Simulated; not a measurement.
# Neighbours in Cd₃P₂, shell by shell

Cd₃P₂ (space group Pn3̄m, No. 224), a = 6.139 Å. Cell and atoms were relaxed with PBEsol.

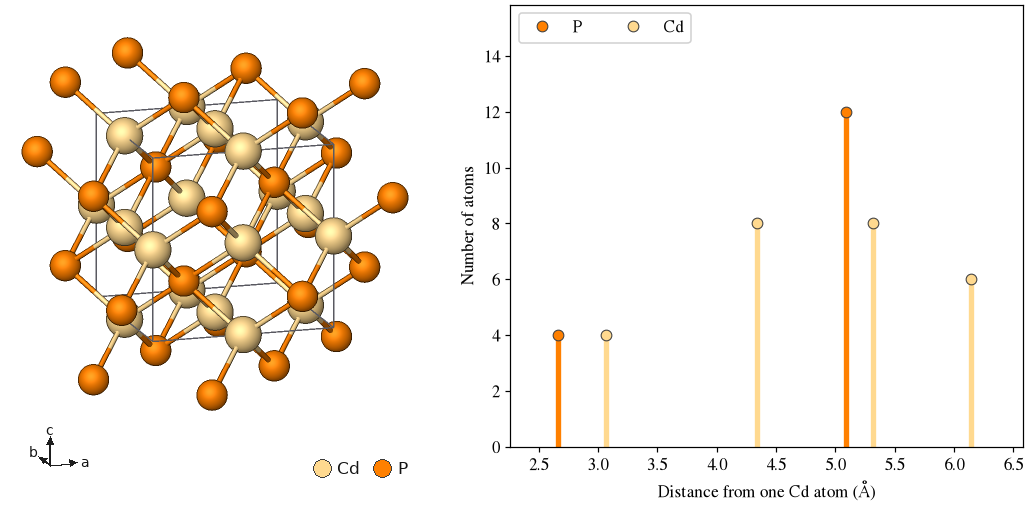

Counting outward from one Cd, the atoms come in shells: 4 P at 2.66 Å, 4 Cd at 3.07 Å, 8 Cd at 4.34 Å and 12 P at 5.09 Å. These are the distances at which a pair distribution function of the crystal peaks. The nearest other Cd atoms lie 3.07 Å away, 1.15 times as far as the first shell.

| distance (Å) | element | atoms |
| --- | --- | --- |
| 2.658 | P | 4 |
| 3.070 | Cd | 4 |
| 4.341 | Cd | 8 |
| 5.091 | P | 12 |
| 5.317 | Cd | 8 |
| 6.139 | Cd | 6 |

Measured cost: 37 s on 4 threads of Arm Neoverse V1, shared host (cell relaxation, PBEsol, Cd3P2, 10 atoms, k-mesh 6×6×6, cutoff 420 eV).
